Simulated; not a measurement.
# MgNaH (singlet): correlated methods under varied settings at angle Na1–Mg2–H3 = 87.7°

What do other methods and options give for MgNaH (singlet) at this geometry, and how long do they take?

Computed with an electronic-structure code, Gaussian basis. Level: the settings change from run to run.

26 further runs of the same task are left out: 14 for a known fault of the program, 9 that didn't finish, 3 set aside as unsound or not needed. Runs told in other sessions of the task aren't counted.

## Step 1: What is computed

The geometry derives from a PBE0/def2-TZVP stationary point (not a proven minimum). One angle is set to the value named; bond lengths are kept.

3 atoms, charge 0, spin multiplicity 1.

Atoms are counted from 1 here; the program's logs count them from 0.

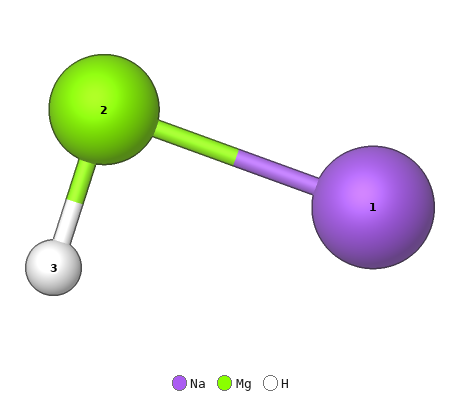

The structure; sodium purple, magnesium green, hydrogen white; atoms are numbered from 1 in the order of the file.

## Step 2: HF/6-31++G**

Contents of in.yaml:

```yaml
crystal:
  periodic: [false, false, false]
  atoms:
    - {symbol: Na, position_ang: [1.113550, 0.000000, 1.120244]}
    - {symbol: Mg, position_ang: [-1.061529, 0.000000, -0.969228]}
    - {symbol: H, position_ang: [0.198619, 0.000000, -2.179779]}
basis:
  gaussian: {orbitals: "6-31++G**"}
magnetization: {spin_polarized: false}
hamiltonian: {xc: hf}
scf: {lower_state_search: light}
output: {orbitals: {seedname: orbitals}}
```

The run is started by

```
$ dft run in.yaml --threads 1 --pin off --events-out ev --progress --plain --max-ram 2393MiB
```

What it wrote:

```text
Functional definition: HF
  name "HF"
  cite "Fock, Z. Phys. 61, 126 (1930) doi:10.1007/BF01340294"
  parent pbe
  exchange = exact_x
  correlation = 0
422 factors; integrals over basis functions are off by at most 8.2e-4 eV
mean field evaluation 1: about -9849.0450 eV, gradient 7.6e0 eV
mean field evaluation 2: about -9849.0705 eV, gradient 7.7e0 eV
mean field evaluation 4: about -9849.5699 eV, gradient 5.6e-1 eV
mean field evaluation 8: about -9849.5757 eV, gradient 8.5e-4 eV
mean field -9849.57570496 eV, -361.9652308749 hartree, gradient 7.0e-6 eV, S^2 0.000000; 0 other end points of the search recorded, 0 dependent functions left out
reference -9849.57570496 eV, -361.9652308749 hartree; 12, 12 occupied and 40, 40 virtual orbitals, 422 factors
Total energy: -9849.57570496 eV, -361.9652308749 hartree
```

It took 0.36 s on 1 thread of Intel Xeon at 2.60GHz, shared host.

## Step 3: MP2 on UHF/def2-SVPD

Contents of in.yaml:

```yaml
crystal:
  periodic: [false, false, false]
  atoms:
    - {symbol: Na, position_ang: [1.113550, 0.000000, 1.120244]}
    - {symbol: Mg, position_ang: [-1.061529, 0.000000, -0.969228]}
    - {symbol: H, position_ang: [0.198619, 0.000000, -2.179779]}
basis:
  gaussian: {orbitals: def2-SVPD}
magnetization: {spin_polarized: true, initial_magnetization: 0}
correlation: {method: mp2, electrons: valence}
```

Launched as before.

What it wrote, cut to the lines that bear on the results:

```text
Functional definition: HF
  name "HF"
  cite "Fock, Z. Phys. 61, 126 (1930) doi:10.1007/BF01340294"
  parent pbe
[...]
393 factors; integrals over basis functions are off by at most 4.0e-4 eV
[...]
mean field -9846.90250398 eV, -361.8669925510 hartree, gradient 3.7e-6 eV, S^2 0.682559; 9 other end points of the search recorded, 0 dependent functions left out
2 core orbitals not correlated: weight in the atoms' cores, before any rotation towards them, 1.000 or more for the frozen orbitals, at most 0.000 for the correlated occupied ones
reference -9846.90250398 eV, -361.8669925510 hartree; 10, 10 occupied and 35, 35 virtual orbitals, 393 factors
second order -1.19097264 eV of doubles, -0.00000000 eV of singles
Total energy: -9848.09347662 eV, -361.9107599881 hartree
```

Run time: 0.81 s. Hardware: 1 thread of Intel Xeon at 2.60GHz, shared host.

From the report: ⟨S²⟩ of the determinant 0.683 (pure singlet: 0.00). The determinant of MP2 (⟨S²⟩ 0.68) is far from a pure spin state, so its energy mixes those of several spin states; that is harmless only where they are near-degenerate.

## Step 4: CCSD on UHF/def2-SVPD

in.yaml, as its differences from that of step 3:

```diff
@@ -7,4 +7,4 @@
 basis:
-  gaussian: {orbitals: def2-SVPD}
+  gaussian: {orbitals: def2-SVPD, point_charges: [{charge: -1.00, position_ang: [4.656, 0.960, 0.827]}]}
 magnetization: {spin_polarized: true, initial_magnetization: 0}
-correlation: {method: mp2, electrons: valence}
+correlation: {method: ccsd, electrons: outside_noble_gas}
```

The command is unchanged.

What it wrote, cut to the lines that bear on the results:

```text
Functional definition: HF
  name "HF"
  cite "Fock, Z. Phys. 61, 126 (1930) doi:10.1007/BF01340294"
  parent pbe
[...]
393 factors; integrals over basis functions are off by at most 4.3e-4 eV
[...]
mean field -9847.93252391 eV, -361.9048450854 hartree, gradient 2.3e-6 eV, S^2 0.601988; 11 other end points of the search recorded, 0 dependent functions left out
determinant -9847.93252391 eV, -361.9048450854 hartree, with singles and doubles -9849.54133175 eV, -361.9639676828 hartree
determinant -9846.81075419 eV, -361.8636208083 hartree, with singles and doubles -9848.39911977 eV, -361.9219921668 hartree
determinant -9846.36251901 eV, -361.8471484695 hartree, with singles and doubles -9847.89703205 eV, -361.9035407836 hartree
determinant -9847.74478452 eV, -361.8979457901 hartree, with singles and doubles -9849.59238908 eV, -361.9658440053 hartree
10 core orbitals not correlated: weight in the atoms' cores, before any rotation towards them, 1.000 or more for the frozen orbitals, at most 0.000 for the correlated occupied ones
reference -9847.93252391 eV, -361.9048450854 hartree; 2, 2 occupied and 35, 35 virtual orbitals, 393 factors
second order -0.96950358 eV of doubles, -0.00000000 eV of singles
cycle   1  -1.59410438 eV  change   -4.1e-2 eV  update   2.4e-2
[...]
cycle  18  -1.62258508 eV  change    1.1e-6 eV  update   9.1e-7
Total energy: -9849.55510900 eV, -361.9644739874 hartree
```

It took 2.6 s on 1 thread of Intel Xeon at 2.60GHz, shared host.

From the report: ⟨S²⟩ of the determinant 0.602 (pure singlet: 0.00); correlation -1.6226 eV; T1 0.167; largest double amplitude 0.09. The determinant of CCSD (⟨S²⟩ 0.60) is far from a pure spin state, so its energy mixes those of several spin states; that is harmless only where they are near-degenerate.

## Step 5: CCSD(T)/6-31G*

Contents of in.yaml:

```yaml
crystal:
  periodic: [false, false, false]
  atoms:
    - {symbol: Na, position_ang: [1.113550, 0.000000, 1.120244]}
    - {symbol: Mg, position_ang: [-1.061529, 0.000000, -0.969228]}
    - {symbol: H, position_ang: [0.198619, 0.000000, -2.179779]}
basis:
  gaussian: {orbitals: "6-31G*"}
magnetization: {spin_polarized: false}
hamiltonian: {xc: {name: r2SCAN}}
correlation: {method: ccsd_t, electrons: all, diis_vectors: 4}
```

The command is unchanged.

What it wrote, cut to the lines that bear on the results:

```text
Functional definition: r2SCAN
  name "r2SCAN"
  cite "Furness, Kaplan, Ning, Perdew & Sun, J. Phys. Chem. Lett. 11, 8208 (2020) doi:10.1021/acs.jpclett.0c02405"
  cite "Furness, Kaplan, Ning, Perdew & Sun, J. Phys. Chem. Lett. 11, 9248 (2020) doi:10.1021/acs.jpclett.0c03077"
  parent r2scan
[...]
328 factors; integrals over basis functions are off by at most 8.6e-4 eV
[...]
mean field -9872.96646003 eV, -362.8248252690 hartree, gradient 4.5e-6 eV, S^2 0.000000; 1 other end points of the search recorded, 0 dependent functions left out; unrestricted orbitals would lower it
[...]
reference -9849.38725926 eV, -361.9583056232 hartree; 12, 12 occupied and 28, 28 virtual orbitals, 328 factors
second order -1.41668533 eV of doubles, -0.10674986 eV of singles
cycle   1  -1.73437328 eV  change   -2.1e-1 eV  update   7.1e-2
[...]
cycle  12  -1.91406231 eV  change   -5.6e-6 eV  update   1.8e-5
perturbative correction -0.04680762 eV, -0.0017201483 hartree
Total energy: -9851.34812918 eV, -362.0303662638 hartree
```

It took 3 s on 1 thread of Intel Xeon at 2.60GHz, shared host.

From the report: correlation -1.9609 eV; T1 0.008; largest double amplitude 0.14. The orbitals are Kohn-Sham ones, so correlation energy and T1 don't compare with those on Hartree-Fock orbitals.

## Step 6: CISDT/def2-SVPD

Contents of in.yaml:

```yaml
crystal:
  periodic: [false, false, false]
  atoms:
    - {symbol: Na, position_ang: [1.113550, 0.000000, 1.120244]}
    - {symbol: Mg, position_ang: [-1.061529, 0.000000, -0.969228]}
    - {symbol: H, position_ang: [0.198619, 0.000000, -2.179779]}
basis:
  gaussian: {orbitals: def2-SVPD}
hamiltonian: {pseudopotentials: {relativity: scalar}}
correlation: {active_space: {ras: {orbitals: [2, 0, 35], electrons: 4, max_holes: 3, max_particles: 3}, fixed_orbitals: true}}
```

Launched as before.

What it wrote:

```text
Functional definition: HF
  name "HF"
  cite "Fock, Z. Phys. 61, 126 (1930) doi:10.1007/BF01340294"
  parent pbe
  exchange = exact_x
  correlation = 0
393 factors; integrals over basis functions are off by at most 4.0e-4 eV
mean field evaluation 1: about -9859.0296 eV, gradient 7.1e0 eV
mean field evaluation 2: about -9859.0403 eV, gradient 7.2e0 eV
mean field evaluation 4: about -9859.5199 eV, gradient 5.1e-1 eV
mean field evaluation 8: about -9859.5251 eV, gradient 7.1e-4 eV
mean field -9859.52513465 eV, -362.3308656722 hartree, gradient 1.6e-6 eV, S^2 0.000000; 0 other end points of the search recorded, 0 dependent functions left out
reference -9859.52513465 eV, -362.3308656722 hartree; 12, 12 occupied and 35, 35 virtual orbitals, 393 factors
state -9861.30223705 eV, -362.3961729809 hartree
Total energy: -9861.30223705 eV, -362.3961729809 hartree
Relativity: scalar
```

Wall time 0.69 s (1 thread of Intel Xeon at 2.60GHz, shared host).

From the report: 46,939 determinants.

## Step 7: BCCD(T) on RHF/cc-pVTZ

Contents of in.yaml:

```yaml
crystal:
  periodic: [false, false, false]
  atoms:
    - {symbol: Na, position_ang: [1.113550, 0.000000, 1.120244]}
    - {symbol: Mg, position_ang: [-1.061529, 0.000000, -0.969228]}
    - {symbol: H, position_ang: [0.198619, 0.000000, -2.179779]}
basis:
  gaussian: {orbitals: cc-pVTZ}
magnetization: {spin_polarized: false}
correlation: {method: bccd_t, electrons: outside_noble_gas}
scf: {omitted_lower_state_checks: [cluster_reference]}
```

Launched as before.

What it wrote, cut to the lines that bear on the results:

```text
Functional definition: HF
  name "HF"
  cite "Fock, Z. Phys. 61, 126 (1930) doi:10.1007/BF01340294"
  parent pbe
[...]
465 factors; integrals over basis functions are off by at most 1.1e-3 eV
[...]
mean field -9850.55280127 eV, -362.0011385022 hartree, gradient 2.0e-6 eV, S^2 0.000000; 1 other end points of the search recorded, 0 dependent functions left out; unrestricted orbitals would lower it
10 core orbitals not correlated: weight in the atoms' cores, before any rotation towards them, 1.000 or more for the frozen orbitals, at most 0.000 for the correlated occupied ones
reference -9850.55280127 eV, -362.0011385022 hartree; 2, 2 occupied and 70, 70 virtual orbitals, 465 factors
second order -1.50875586 eV of doubles, -0.00000000 eV of singles
cycle   1  -1.79909090 eV  change   -2.9e-1 eV  update   7.4e-2
[...]
cycle  14  -1.99848531 eV  change   -1.9e-6 eV  update   4.7e-6
perturbative correction -0.03944709 eV, -0.0014496538 hartree
Total energy: -9852.59073367 eV, -362.0760311364 hartree
Checks for a lower state left out: cluster_reference
```

It took 1.4 s on 1 thread of Intel Xeon at 2.60GHz, shared host.

From the report: correlation -2.0379 eV; largest double amplitude 0.11.

## Step 8: BCCD on RHF/cc-pVTZ

in.yaml, as its differences from that of step 7:

```diff
@@ -9,3 +9,2 @@
 magnetization: {spin_polarized: false}
-correlation: {method: bccd_t, electrons: outside_noble_gas}
-scf: {omitted_lower_state_checks: [cluster_reference]}
+correlation: {method: bccd, electrons: outside_noble_gas}
```

The command is unchanged.

What it wrote, cut to the lines that bear on the results:

```text
Functional definition: HF
  name "HF"
  cite "Fock, Z. Phys. 61, 126 (1930) doi:10.1007/BF01340294"
  parent pbe
[...]
465 factors; integrals over basis functions are off by at most 1.1e-3 eV
[...]
mean field -9850.55280127 eV, -362.0011385022 hartree, gradient 2.0e-6 eV, S^2 0.000000; 2 other end points of the search recorded, 0 dependent functions left out; unrestricted orbitals would lower it
[...]
determinant -9850.55280127 eV, -362.0011385022 hartree, with singles and doubles -9852.64166035 eV, -362.0779026576 hartree
determinant -9847.27062392 eV, -361.8805207094 hartree, with singles and doubles -9849.54326809 eV, -361.9640388422 hartree
10 core orbitals not correlated: weight in the atoms' cores, before any rotation towards them, 1.000 or more for the frozen orbitals, at most 0.000 for the correlated occupied ones
reference -9850.55280127 eV, -362.0011385022 hartree; 2, 2 occupied and 70, 70 virtual orbitals, 465 factors
second order -1.50875586 eV of doubles, -0.00000000 eV of singles
cycle   1  -1.98114529 eV  change   -7.4e-2 eV  update   3.4e-2
[...]
cycle  12  -1.99848395 eV  change    1.8e-6 eV  update   4.3e-6
Total energy: -9852.55128522 eV, -362.0745814326 hartree
```

It took 2 s on 1 thread of Intel Xeon at 2.60GHz, shared host.

From the report: correlation -1.9985 eV; largest double amplitude 0.11.

## Step 9: MP2 on UHF/def2-SVP

in.yaml, as its differences from that of step 8:

```diff
@@ -7,4 +7,5 @@
 basis:
-  gaussian: {orbitals: cc-pVTZ}
-magnetization: {spin_polarized: false}
-correlation: {method: bccd, electrons: outside_noble_gas}
+  gaussian: {orbitals: def2-SVP}
+magnetization: {spin_polarized: true, initial_magnetization: 0}
+hamiltonian: {pseudopotentials: {relativity: none}}
+correlation: {method: mp2, electrons: all}
```

The command is unchanged.

What it wrote:

```text
Functional definition: HF
  name "HF"
  cite "Fock, Z. Phys. 61, 126 (1930) doi:10.1007/BF01340294"
  parent pbe
  exchange = exact_x
  correlation = 0
330 factors; integrals over basis functions are off by at most 6.0e-4 eV
mean field evaluation 1: about -9846.0598 eV, gradient 5.0e0 eV
mean field evaluation 2: about -9846.1221 eV, gradient 5.1e0 eV
mean field evaluation 4: about -9846.6154 eV, gradient 3.6e-1 eV
mean field evaluation 8: about -9846.6188 eV, gradient 7.2e-3 eV
mean field evaluation 16: about -9846.6132 eV, gradient 2.3e-1 eV
mean field evaluation 32: about -9846.7904 eV, gradient 9.4e-1 eV
mean field evaluation 64: about -9846.8809 eV, gradient 2.9e-6 eV
mean field evaluation 96: about -9844.9148 eV, gradient 5.8e0 eV
mean field -9846.88088672 eV, -361.8661981312 hartree, gradient 4.4e-6 eV, S^2 0.683400; 10 other end points of the search recorded, 0 dependent functions left out
reference -9846.88088672 eV, -361.8661981312 hartree; 12, 12 occupied and 26, 26 virtual orbitals, 330 factors
second order -1.09133966 eV of doubles, -0.00000000 eV of singles
Total energy: -9847.97222637 eV, -361.9063041240 hartree
```

Wall time 0.81 s (1 thread of Intel Xeon at 2.60GHz, shared host).

From the report: ⟨S²⟩ of the determinant 0.683 (pure singlet: 0.00). The determinant of MP2 (⟨S²⟩ 0.68) is far from a pure spin state, so its energy mixes those of several spin states; that is harmless only where they are near-degenerate.

## Step 10: CASSCF(6,3)/def2-SVP

Contents of in.yaml:

```yaml
crystal:
  periodic: [false, false, false]
  atoms:
    - {symbol: Na, position_ang: [1.113550, 0.000000, 1.120244]}
    - {symbol: Mg, position_ang: [-1.061529, 0.000000, -0.969228]}
    - {symbol: H, position_ang: [0.198619, 0.000000, -2.179779]}
basis:
  gaussian: {orbitals: def2-SVP, fitting: {mean_field: def2-universal-jkfit}}
correlation: {active_space: {window: {electrons: 6, orbitals: 3}}}
accuracy: high
```

The command is unchanged.

What it wrote:

```text
Functional definition: HF
  name "HF"
  cite "Fock, Z. Phys. 61, 126 (1930) doi:10.1007/BF01340294"
  parent pbe
  exchange = exact_x
  correlation = 0
242 factors; integrals over basis functions are off by at most 5.4e-1 eV
mean field evaluation 1: about -9846.1440 eV, gradient 7.1e0 eV
mean field evaluation 2: about -9846.5763 eV, gradient 1.7e0 eV
mean field evaluation 4: about -9846.6189 eV, gradient 9.7e-2 eV
mean field -9846.61922051 eV, -361.8565820757 hartree, gradient 3.7e-8 eV, S^2 0.000000; 0 other end points of the search recorded, 0 dependent functions left out
reference -9846.61922051 eV, -361.8565820757 hartree; 12, 12 occupied and 26, 26 virtual orbitals, 242 factors
state -9846.61922051 eV, -361.8565820757 hartree
Total energy: -9846.61922051 eV, -361.8565820757 hartree
```

Wall time 0.15 s (1 thread of Intel Xeon at 2.60GHz, shared host).

From the report: 1 determinant; active occupations 2.00, 2.00, 2.00. With so small a space the active step adds no correlation: the energy is the mean field's.

## Step 11: The runs in one table

Where basis and cores are those of an earlier FCI/cc-pVTZ run (-9852.6034 eV), and the records show the same count of frozen orbitals and kind of state, the miss against it is given; a blank cell means that this couldn't be shown.

| level | correlated | functions | energy (eV) | from FCI (meV) | time |
| --- | --- | --- | --- | --- | --- |
| HF/6-31++G** |  | 52 | -9849.5757 |  | 0.36 s |
| MP2 on UHF/def2-SVPD | valence | 47 | -9848.0935 |  | 0.81 s |
| CCSD on UHF/def2-SVPD (beside a point charge) | outside noble gas | 47 | -9849.5551 |  | 2.6 s |
| CCSD(T)/6-31G* (on r2SCAN orbitals) | all | 40 | -9851.3481 |  | 3 s |
| CISDT/def2-SVPD (relativity set) | outside noble gas | 47 | -9861.3022 |  | 0.69 s |
| BCCD(T) on RHF/cc-pVTZ | outside noble gas | 82 | -9852.5907 | 12.7 | 1.4 s |
| BCCD on RHF/cc-pVTZ | outside noble gas | 82 | -9852.5513 | 52.2 | 2 s |
| MP2 on UHF/def2-SVP | all | 38 | -9847.9722 |  | 0.81 s |
| CASSCF(6,3)/def2-SVP |  | 38 | -9846.6192 |  | 0.15 s |

## Step 12: Summary of results

| quantity | value |
| --- | --- |
| runs | 9 |
| quickest | CASSCF(6,3)/def2-SVP, 0.15 s |
| slowest | CCSD(T)/6-31G* (on r2SCAN orbitals), 3 s |

In words: Total energies in different bases, with other cores or another treatment of relativity can't be set against each other. CCSD(T)/6-31G* (on r2SCAN orbitals) took 20 times as long as CASSCF(6,3)/def2-SVP; the jobs differ in more than the method. Among the correlated runs with a miss given, it spans +13 to +52 meV.
